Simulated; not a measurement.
## Geometry relaxation, with input and output: EuBiI₄ (part 1 of 3)

System: EuBiI₄ (C2/c, 12 atoms in the cell).
Method: DFT PBEsol, scalar-relativistic, plane waves, PAW, spin-polarised.

The structure derives from an entry of the Crystallography Open Database. It belongs to a series of runs on one base structure; here: La -> Bi on all its sites, cell and atoms relaxed. Figures and captions count atoms from 1; the log counts them from 0 in places.

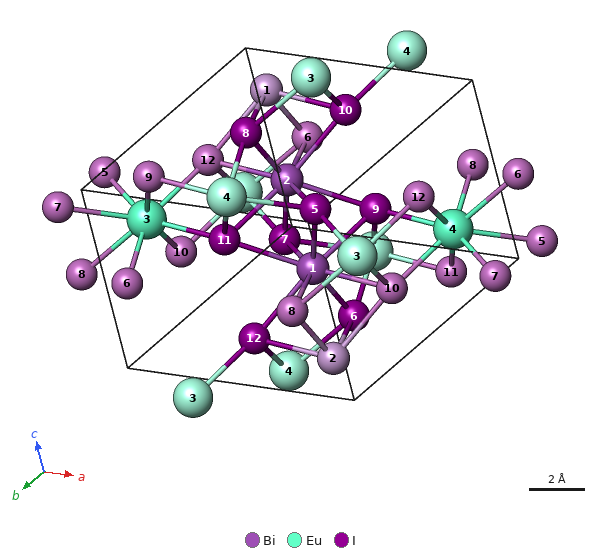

Figure 1. The structure as given in the input (ball-and-stick view of the cell of the calculation, seen at an oblique angle; neighbours outside the cell are drawn fainter; atoms are numbered from 1 in the order of the input). An atom can appear more than once, as a periodic image.

Input file:
```yaml
crystal:
  lattice:
    - [4.8161495339, -7.4125703889, 0.2579866993]
    - [4.8161495339, 7.4125703889, 0.2579866993]
    - [-3.6403585505, 0.0, 5.9466729206]
  atoms:
    - { symbol: Bi, position: [0.5032991051, 0.4967008949, 0.25] }
    - { symbol: Bi, position: [0.4967008949, 0.5032991051, 0.75] }
    - { symbol: Eu, position: [0.1375240927, 0.8624759073, 0.75], spin: 7.51 }
    - { symbol: Eu, position: [0.8624759073, 0.1375240927, 0.25], spin: 7.51 }
    - { symbol: I, position: [0.2417457305, 0.1238104949, 0.239668628] }
    - { symbol: I, position: [0.8761895051, 0.7582542695, 0.260331372] }
    - { symbol: I, position: [0.7582542695, 0.8761895051, 0.760331372] }
    - { symbol: I, position: [0.1238104949, 0.2417457305, 0.739668628] }
    - { symbol: I, position: [0.8082065682, 0.4393497851, 0.5934190665] }
    - { symbol: I, position: [0.5606502149, 0.1917934318, 0.9065809335] }
    - { symbol: I, position: [0.1917934318, 0.5606502149, 0.4065809335] }
    - { symbol: I, position: [0.4393497851, 0.8082065682, 0.0934190665] }
basis:
  ecutwfc: 420
kpoints:
  mp_grid: { grid: [4, 4, 6] }
hamiltonian:
  xc: pbesol
scf:
  occupations: { method: gaussian, width: 0.05 }
  lower_state_search: "off"
output:
  forces: true
  stress: true
  eigenvalues: true
  populations: true
  hubbard: { sites: [{ species: Eu, l: f }] }
magnetization:
  spin_polarized: true
relax:
  adjacent_minimum: "off"
  f_tol: 0.01
  max_steps: 50
  cell: { stress_tol: 0.1 }
```

Hardware: 8 threads of Arm Neoverse V2, 24 GiB of memory available, shared host.

Command:
```bash
dft run input.yaml --threads 8 --pin off --max-ram 14336MiB --backend cpu --events-out ev --progress --plain --runs-dir out
```

The program's output:
```
Eu: projections on atomic orbitals take those of the free atom [Kr 4d10] 4f7 5s2 5p6 5d0 6s2, of charge +0.00 (hamiltonian.pseudopotentials.projection_atoms); the dataset's partial waves leave at most 1.0e-3 of an orbital's norm unspanned inside its sphere
Engine: dft, aarch64-unknown-linux-gnu
Pseudopotentials: kind: paw
Pseudopotential: Bi, paw, valence charge 15, recommended cutoff 420 eV (normal), Bi.paw
Pseudopotential: Eu, paw, valence charge 17, recommended cutoff 420 eV (normal), Eu.paw
Pseudopotential: I, paw, valence charge 17, recommended cutoff 420 eV (normal), I.paw
Functional definition: PBEsol
  exchange = pbesol_x
  correlation = pbesol_c
Crystal: 12 atoms, lattice volume = 438.516 Å³
Basis set: ecut = 420 eV, 8569 PW (Γ), exchange–correlation on 120×120×96 points (8 copies of the dense FFT grid, shifted against one another)
Bands: 130, of which v1, the nominal top of the filled ones, is band 100 counted from 1 (99 counted from 0)
Symmetry: 4 space group operations
Space group: C2/c (ITA 15), of the structure as read, at distance tolerance 7.6e-5 Å
Magnetic group: BNS 15.85 (UNI 92), of the structure as read, at distance tolerance 7.6e-5 Å
k-points: 34 of 96
Non-local potential: Bi, projectors of the file, l = 0: 2, l = 1: 2, l = 2: 2, l = 3: 2
Non-local potential: Eu, projectors of the file, l = 0: 3, l = 1: 2, l = 2: 2, l = 3: 3
Non-local potential: I, projectors of the file, l = 0: 2, l = 1: 2, l = 2: 2, l = 3: 2
PAW form: soft (Blöchl's): semilocal exchange-correlation on the pseudo side does not see the compensation charge
PAW frozen core: Bi, regenerated for the run's functional, and the local potential with it (the file was generated under x = pbe(κ = 0.804, μ = 0.2195149727645171), c = pbe(β = 0.06672455060314922))
PAW frozen core: Eu, regenerated for the run's functional, and the local potential with it (the file was generated under x = pbe(κ = 0.804, μ = 0.2195149727645171), c = pbe(β = 0.06672455060314922))
PAW frozen core: I, regenerated for the run's functional, and the local potential with it (the file was generated under x = pbe(κ = 0.804, μ = 0.2195149727645171), c = pbe(β = 0.06672455060314922))
PAW one-centre angular grid: Bi, 590 points (default); XC on 64 Gauss nodes
PAW one-centre angular grid: Eu, 590 points (default); XC on 64 Gauss nodes
PAW one-centre angular grid: I, 590 points (default); XC on 64 Gauss nodes
Initial density: superposition of atomic densities (chi_scale 0.1, normalization cell, long waves kept (reshape's long-wave potential 0.17 eV rms))
Starting moments: Σ|m| = 15.02 μB on 2 of 12 sites
Initial wavefunctions: pseudopotential atomic-orbital guess
Functional: x = pbesol(κ = 0.804, μ = 0.12345679012345678), c = pbesol(β = 0.046)
SCF iter   1: F=—  HF=-101279.007036 eV  |F-HF|=—  |Δ(HF+E_count)|=         —  Δρ=1.32e-1 (↑1.32e-1 ↓9.94e-2)  dr2=1.05e1  dr2_m=5.32e1  M=14.089 μB ∫|m|=14.966 μB  β_m=1.00  ethr=3.10e-3  ⟨swp⟩=6.1  Hψ=37437  notcnv=0  defer=460
preconditioner: auto → Kerker (q_TF=auto, 2.394 Å⁻¹)  [metal: Δε(μ)=0.029 eV  Ē_g=8.163 eV  σ=0.050 eV  W_gap=0.31  n_scr=108 (ndim 8)  ℏωp=16.3 eV  f_vac=0.060  D(μ)=2.26/eV (n_scr^D=6)]
spin=Collinear: Kerker preconditioning applied to the charge; magnetization (m = ρ↑ − ρ↓) channel mixes plain (no charge-response kernel on spin).
SCF iter   2: F=—  HF=-101267.754864 eV  |F-HF|=—  |Δ(HF+E_count)|=    1.13e1  Δρ=1.89e-2 (↑1.89e-2 ↓1.16e-2)  dr2=4.71e0  dr2_m=6.65e-1  M=13.884 μB ∫|m|=14.396 μB  β_m=1.00  ethr=3.10e-3  ⟨swp⟩=3.1  Hψ=17842  notcnv=0  defer=1233
SCF iter   3: F=—  HF=-101271.791079 eV  |F-HF|=—  |Δ(HF+E_count)|=    4.04e0  Δρ=5.97e-3 (↑5.97e-3 ↓4.91e-3)  dr2=2.59e0  dr2_m=2.12e-2  M=13.697 μB ∫|m|=14.121 μB  β_m=0.30  ethr=2.35e-3  ⟨swp⟩=4.4  Hψ=17620  notcnv=0  defer=1239
SCF iter   4: F=—  HF=-101276.945371 eV  |F-HF|=—  |Δ(HF+E_count)|=    5.15e0  Δρ=1.45e-2 (↑1.45e-2 ↓4.16e-3)  dr2=1.34e0  dr2_m=1.51e-1  M=14.032 μB ∫|m|=14.413 μB  β_m=1.00  ethr=1.29e-3  ⟨swp⟩=4.1  Hψ=16765  notcnv=0  defer=1227
SCF iter   5: F=—  HF=-101279.666196 eV  |F-HF|=—  |Δ(HF+E_count)|=    2.72e0  Δρ=7.91e-3 (↑7.91e-3 ↓2.64e-3)  dr2=4.81e-1  dr2_m=8.69e-2  M=13.775 μB ∫|m|=14.068 μB  β_m=0.30  ethr=6.71e-4  ⟨swp⟩=4.5  Hψ=19365  notcnv=0  defer=1312
SCF iter   6: F=—  HF=-101280.692852 eV  |F-HF|=—  |Δ(HF+E_count)|=    1.03e0  Δρ=1.69e-3 (↑1.69e-3 ↓1.37e-3)  dr2=5.30e-2  dr2_m=3.50e-3  M=13.974 μB ∫|m|=14.279 μB  β_m=1.00  ethr=2.41e-4  ⟨swp⟩=3.3  Hψ=14117  notcnv=0  defer=1292
SCF iter   7: F=—  HF=-101281.250858 eV  |F-HF|=—  |Δ(HF+E_count)|=   5.58e-1  Δρ=1.13e-3 (↑1.13e-3 ↓9.22e-4)  dr2=3.49e-2  dr2_m=5.05e-4  M=13.982 μB ∫|m|=14.303 μB  β_m=1.00  ethr=2.65e-5  ⟨swp⟩=3.1  Hψ=12285  notcnv=0  defer=1296
SCF iter   8: F=—  HF=-101281.498079 eV  |F-HF|=—  |Δ(HF+E_count)|=   2.47e-1  Δρ=1.03e-3 (↑1.03e-3 ↓4.16e-4)  dr2=4.89e-3  dr2_m=1.64e-3  M=13.957 μB ∫|m|=14.275 μB  β_m=0.30  ethr=1.75e-5  ⟨swp⟩=3.1  Hψ=12947  notcnv=0  defer=1300
Mixer restart at iter 8: flushing history
spin-set hold released at iteration 8 (site moments contracting): the magnetisation degrees of freedom join the quasi-Newton model from the next iteration; the mixer history was flushed
SCF iter   9: F=—  HF=-101281.601083 eV  |F-HF|=—  |Δ(HF+E_count)|=   1.03e-1  Δρ=5.62e-4 (↑5.62e-4 ↓4.33e-4)  dr2=2.91e-3  dr2_m=7.34e-4  M=13.965 μB ∫|m|=14.283 μB  β_m=0.65  ethr=2.44e-6  ⟨swp⟩=2.2  Hψ=11192  notcnv=0  defer=1316
SCF iter  10: F=—  HF=-101281.718533 eV  |F-HF|=—  |Δ(HF+E_count)|=   1.17e-1  Δρ=8.13e-3 (↑8.13e-3 ↓4.25e-4)  dr2=3.49e-1  dr2_m=6.87e-2  M=13.815 μB ∫|m|=14.118 μB  β_m=0.37  ethr=1.46e-6  ⟨swp⟩=4.2  Hψ=16270  notcnv=0  defer=1317  recentre
SCF iter  11: F=—  HF=-101281.702115 eV  |F-HF|=—  |Δ(HF+E_count)|=   1.64e-2  Δρ=3.07e-4 (↑2.45e-4 ↓3.07e-4)  dr2=1.30e-3  dr2_m=2.32e-4  M=13.966 μB ∫|m|=14.285 μB  β_m=0.62  ethr=1.46e-6  ⟨swp⟩=3.6  Hψ=13214  notcnv=0  defer=1317
SCF iter  12: F=—  HF=-101281.704892 eV  |F-HF|=—  |Δ(HF+E_count)|=   2.78e-3  Δρ=1.39e-4 (↑1.35e-4 ↓1.39e-4)  dr2=6.37e-4  dr2_m=4.80e-5  M=13.965 μB ∫|m|=14.284 μB  β_m=0.81  ethr=6.49e-7  ⟨swp⟩=2.0  Hψ=11893  notcnv=0  defer=1317
SCF iter  13: F=—  HF=-101281.705153 eV  |F-HF|=—  |Δ(HF+E_count)|=   2.62e-4  Δρ=2.47e-4 (↑2.47e-4 ↓4.56e-5)  dr2=5.91e-4  dr2_m=6.00e-5  M=13.969 μB ∫|m|=14.289 μB  β_m=0.84  ethr=3.19e-7  ⟨swp⟩=2.0  Hψ=10572  notcnv=0  defer=1317
SCF iter  14: F=—  HF=-101281.705198 eV  |F-HF|=—  |Δ(HF+E_count)|=   4.49e-5  Δρ=2.91e-5 (↑2.61e-5 ↓2.91e-5)  dr2=5.50e-5  dr2_m=5.10e-7  M=13.965 μB ∫|m|=14.284 μB  β_m=0.90  ethr=2.95e-7  ⟨swp⟩=2.0  Hψ=9078  notcnv=0  defer=1317
SCF iter  15: F=—  HF=-101281.704932 eV  |F-HF|=—  |Δ(HF+E_count)|=   2.66e-4  Δρ=3.53e-5 (↑3.53e-5 ↓8.71e-6)  dr2=1.70e-5  dr2_m=1.11e-6  M=13.964 μB ∫|m|=14.283 μB  β_m=0.86  ethr=2.75e-8  ⟨swp⟩=2.0  Hψ=9600  notcnv=0  defer=1317
SCF iter  16: F=—  HF=-101281.704932 eV  |F-HF|=—  |Δ(HF+E_count)|=   2.92e-7  Δρ=3.22e-5 (↑3.22e-5 ↓5.33e-6)  dr2=8.54e-6  dr2_m=1.16e-6  M=13.965 μB ∫|m|=14.284 μB  β_m=0.85  ethr=8.48e-9  ⟨swp⟩=1.4  Hψ=7600  notcnv=0  defer=1317
SCF iter  17: F=—  HF=-101281.704931 eV  |F-HF|=—  |Δ(HF+E_count)|=   5.00e-7  Δρ=1.56e-5 (↑1.56e-5 ↓1.73e-6)  dr2=1.47e-6  dr2_m=2.62e-7  M=13.965 μB ∫|m|=14.284 μB  β_m=0.93  ethr=4.27e-9  ⟨swp⟩=1.9  Hψ=7580  notcnv=0  defer=1317
SCF iter  18: F=—  HF=-101281.704931 eV  |F-HF|=—  |Δ(HF+E_count)|=   2.75e-8  Δρ=8.23e-6 (↑8.23e-6 ↓9.68e-7)  dr2=4.64e-7  dr2_m=5.75e-8  M=13.965 μB ∫|m|=14.284 μB  β_m=0.96  ethr=7.35e-10  ⟨swp⟩=1.3  Hψ=7597  notcnv=0  defer=1317
SCF iter  19: F=-101281.704931 eV  HF=-101281.704931 eV  |F-HF|=2.50e-8  |Δ(HF+E_count)|=   2.38e-8  Δρ=2.46e-6 (↑2.46e-6 ↓2.73e-7)  dr2=3.17e-8  dr2_m=6.37e-9  M=13.965 μB ∫|m|=14.284 μB  ethr=5.00e-11  ⟨swp⟩=13.8  Hψ=54460  notcnv=0
SCF 1 converged in 19 iterations: F = -101281.704931 eV  dr2 = 3.17e-8
  greatest PAW one-centre occupation: 1.000 electrons in one spin orbital (limit 2), on the Eu atom at site 3 (counted from 0), in its partial waves of l = 0
relax step   1: F+E_penalty+E_count = -101281.70493096 eV  Δ(F+E_penalty+E_count) = +0.000e0 eV  max|allowed force component| = 4.470e-2 eV/Å  Δτ_max = 0.0000 Å  P = +0.058 GPa  Ω = 438.516 Å³  (19 SCF iters, dr2 threshold 1.00e-7 eV, accepted)
Crystal: 12 atoms, lattice volume = 440.041 Å³
Basis set: ecut = 420 eV, 8593 PW (Γ), exchange–correlation on 120×120×96 points (8 copies of the dense FFT grid, shifted against one another)
Initial density: handed on by an earlier stage of this run
Starting moments: Σ|m| = 15.02 μB on 2 of 12 sites; this step starts from the density that it was given
Initial wavefunctions: those handed on with the density
iter 1 solved again at ethr=1.05e-6 eV; its pass at ethr=3.10e-3 eV (dr2=2.10e-3 eV) is discarded
SCF iter   1: F=—  HF=-101281.711650 eV  |F-HF|=—  |Δ(HF+E_count)|=         —  Δρ=1.26e-3 (↑1.26e-3 ↓1.02e-3)  dr2=2.15e-3  dr2_m=4.99e-3  M=13.956 μB ∫|m|=14.277 μB  β_m=0.30  ethr=1.05e-6  ⟨swp⟩=3.3  Hψ=48864  notcnv=0  defer=1
preconditioner: auto → Kerker (q_TF=auto, 2.392 Å⁻¹)  [metal: Δε(μ)=0.042 eV  Ē_g=8.669 eV  σ=0.050 eV  W_gap=0.39  n_scr=108 (ndim 8)  ℏωp=16.2 eV  f_vac=0.084  D(μ)=2.75/eV (n_scr^D=12)]
spin=Collinear: Kerker preconditioning applied to the charge; magnetization (m = ρ↑ − ρ↓) channel mixes plain (no charge-response kernel on spin).
SCF iter   2: F=—  HF=-101281.712699 eV  |F-HF|=—  |Δ(HF+E_count)|=   1.05e-3  Δρ=8.69e-4 (↑8.69e-4 ↓7.38e-4)  dr2=1.28e-3  dr2_m=2.46e-3  M=13.960 μB ∫|m|=14.282 μB  β_m=0.62  ethr=1.05e-6  ⟨swp⟩=1.9  Hψ=9493  notcnv=0
SCF iter   3: F=—  HF=-101281.715423 eV  |F-HF|=—  |Δ(HF+E_count)|=   2.72e-3  Δρ=2.32e-3 (↑2.32e-3 ↓1.90e-4)  dr2=2.93e-2  dr2_m=5.62e-3  M=13.920 μB ∫|m|=14.236 μB  β_m=0.35  ethr=6.38e-7  ⟨swp⟩=2.0  Hψ=14200  notcnv=0  recentre
SCF iter   4: F=—  HF=-101281.713821 eV  |F-HF|=—  |Δ(HF+E_count)|=   1.60e-3  Δρ=1.49e-4 (↑1.49e-4 ↓1.01e-4)  dr2=3.34e-4  dr2_m=3.35e-5  M=13.960 μB ∫|m|=14.282 μB  β_m=0.66  ethr=6.38e-7  ⟨swp⟩=2.0  Hψ=14181  notcnv=0
SCF iter   5: F=—  HF=-101281.713511 eV  |F-HF|=—  |Δ(HF+E_count)|=   3.10e-4  Δρ=3.45e-5 (↑3.45e-5 ↓2.84e-5)  dr2=8.78e-5  dr2_m=6.93e-7  M=13.959 μB ∫|m|=14.280 μB  β_m=0.83  ethr=1.67e-7  ⟨swp⟩=1.9  Hψ=9114  notcnv=0
SCF iter   6: F=—  HF=-101281.713500 eV  |F-HF|=—  |Δ(HF+E_count)|=   1.18e-5  Δρ=9.03e-5 (↑9.03e-5 ↓1.44e-5)  dr2=6.03e-5  dr2_m=7.83e-6  M=13.957 μB ∫|m|=14.278 μB  β_m=0.92  ethr=4.39e-8  ⟨swp⟩=2.0  Hψ=10108  notcnv=0
SCF iter   7: F=—  HF=-101281.713496 eV  |F-HF|=—  |Δ(HF+E_count)|=   3.82e-6  Δρ=3.64e-5 (↑3.64e-5 ↓5.21e-6)  dr2=1.03e-5  dr2_m=1.20e-6  M=13.958 μB ∫|m|=14.279 μB  β_m=0.84  ethr=3.02e-8  ⟨swp⟩=1.0  Hψ=8840  notcnv=0
SCF iter   8: F=—  HF=-101281.713495 eV  |F-HF|=—  |Δ(HF+E_count)|=   5.39e-7  Δρ=1.46e-5 (↑1.46e-5 ↓2.57e-6)  dr2=1.32e-6  dr2_m=2.08e-7  M=13.959 μB ∫|m|=14.280 μB  β_m=0.92  ethr=5.14e-9  ⟨swp⟩=1.5  Hψ=9306  notcnv=0
SCF iter   9: F=—  HF=-101281.713495 eV  |F-HF|=—  |Δ(HF+E_count)|=   6.95e-8  Δρ=7.13e-6 (↑7.13e-6 ↓1.36e-6)  dr2=4.02e-7  dr2_m=4.95e-8  M=13.959 μB ∫|m|=14.280 μB  β_m=0.81  ethr=6.61e-10  ⟨swp⟩=1.3  Hψ=8928  notcnv=0
SCF iter  10: F=-101281.713495 eV  HF=-101281.713495 eV  |F-HF|=9.31e-9  |Δ(HF+E_count)|=   6.02e-9  Δρ=1.02e-6 (↑1.02e-6 ↓5.86e-7)  dr2=3.36e-8  dr2_m=7.02e-10  M=13.958 μB ∫|m|=14.280 μB  ethr=1.83e-10  ⟨swp⟩=6.8  Hψ=30489  notcnv=0
SCF 2 converged in 10 iterations: F = -101281.713495 eV  dr2 = 3.36e-8
relax step   2: F+E_penalty+E_count = -101281.71349533 eV  Δ(F+E_penalty+E_count) = -8.564e-3 eV  max|allowed force component| = 4.457e-2 eV/Å  Δτ_max = 0.0157 Å  P = -0.009 GPa  Ω = 440.041 Å³  energy of the carried Pulay correction = -3.449e-4 eV  (10 SCF iters, dr2 threshold 3.67e-7 eV, accepted)
[... from here on the SCF iterations and repeated set-up lines of each step are left out, up to the last step ...]
SCF 3 converged in 11 iterations: F = -101281.718396 eV  dr2 = 5.32e-10
relax step   3: F+E_penalty+E_count = -101281.71839600 eV  Δ(F+E_penalty+E_count) = -4.901e-3 eV  max|allowed force component| = 5.152e-2 eV/Å  Δτ_max = 0.0212 Å  P = -0.006 GPa  Ω = 440.818 Å³  energy of the carried Pulay correction = -5.197e-4 eV  (11 SCF iters, dr2 threshold 1.24e-7 eV, accepted)
SCF 4 converged in 10 iterations: F = -101281.722683 eV  dr2 = 6.86e-8
relax step   4: F+E_penalty+E_count = -101281.72268267 eV  Δ(F+E_penalty+E_count) = -4.287e-3 eV  max|allowed force component| = 3.066e-2 eV/Å  Δτ_max = 0.0467 Å  P = -0.038 GPa  Ω = 441.405 Å³  energy of the carried Pulay correction = -6.517e-4 eV  (10 SCF iters, dr2 threshold 1.66e-7 eV, accepted)
SCF 5 converged in 13 iterations: F = -101281.725873 eV  dr2 = 1.37e-9
relax step   5: F+E_penalty+E_count = -101281.72587307 eV  Δ(F+E_penalty+E_count) = -3.190e-3 eV  max|allowed force component| = 5.515e-2 eV/Å  Δτ_max = 0.1062 Å  P = +0.148 GPa  Ω = 441.192 Å³  energy of the carried Pulay correction = -6.039e-4 eV  (13 SCF iters, dr2 threshold 5.87e-8 eV, accepted)
SCF 6 converged in 10 iterations: F = -101281.730803 eV  dr2 = 1.29e-8
relax step   6: F+E_penalty+E_count = -101281.73080292 eV  Δ(F+E_penalty+E_count) = -4.930e-3 eV  max|allowed force component| = 3.005e-2 eV/Å  Δτ_max = 0.0359 Å  P = -0.064 GPa  Ω = 443.576 Å³  energy of the carried Pulay correction = -1.137e-3 eV  (10 SCF iters, dr2 threshold 2.41e-7 eV, accepted)
SCF 7 converged in 8 iterations: F = -101281.732540 eV  dr2 = 5.61e-8
relax step   7: F+E_penalty+E_count = -101281.73253982 eV  Δ(F+E_penalty+E_count) = -1.737e-3 eV  max|allowed force component| = 7.073e-3 eV/Å  Δτ_max = 0.0101 Å  P = -0.017 GPa  Ω = 442.899 Å³  energy of the carried Pulay correction = -9.859e-4 eV  (8 SCF iters, dr2 threshold 5.65e-8 eV, accepted)
SCF 8 converged in 12 iterations: F = -101281.732961 eV  dr2 = 1.03e-10
```

Cost: the PBEsol cell relaxation behind this (12 atoms in its input) needed 6.9 min (wall time) on 8 threads of Arm Neoverse V2. The machine was shared with other jobs. The program was a development build.
